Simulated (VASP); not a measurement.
# BaTe: electron bands

BaTe in the cubic space group Fm3̄m, with a = 6.896 Å. These bands were taken from an LDA calculation by VASP (a plane-wave cutoff of 350 eV and 6 × 6 × 6 k-points). Dots are the computed points. Zero is the top of the valence band.

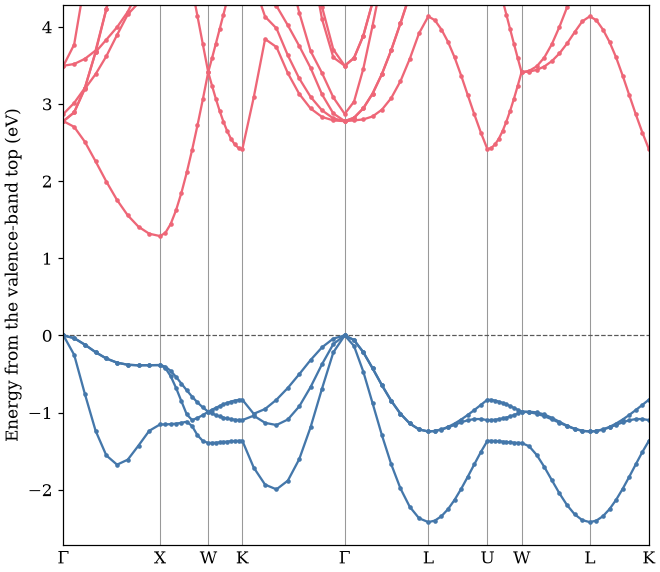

On the lines shown, the highest filled state is at Γ, the lowest empty one at X. That makes an indirect gap of 1.29 eV. Vertical transitions start at 1.67 eV, at X. The top valence bands (3 of them) reach down to −2.4 eV. LDA as a rule gives too small a gap, so the measured one is probably larger. Spin–orbit coupling is left out; with Te in the crystal it would split and shift some of these bands, gaps included.

```
point  highest filled (eV)  lowest empty (eV)  difference (eV)
    Γ                 0.00               2.78             2.78
    X                −0.38               1.29             1.67
    W                −0.99               3.41             4.40
    K                −0.83               2.41             3.25
    L                −1.24               4.14             5.38
    U                −0.83               2.41             3.25
```

Run time: 33 s on 4 MPI ranks of AMD EPYC 7R43 (Zen 3), shared host (VASP, SCF and bands, LDA, BaTe, 2 atoms, k-mesh 6×6×6, cutoff 350 eV).
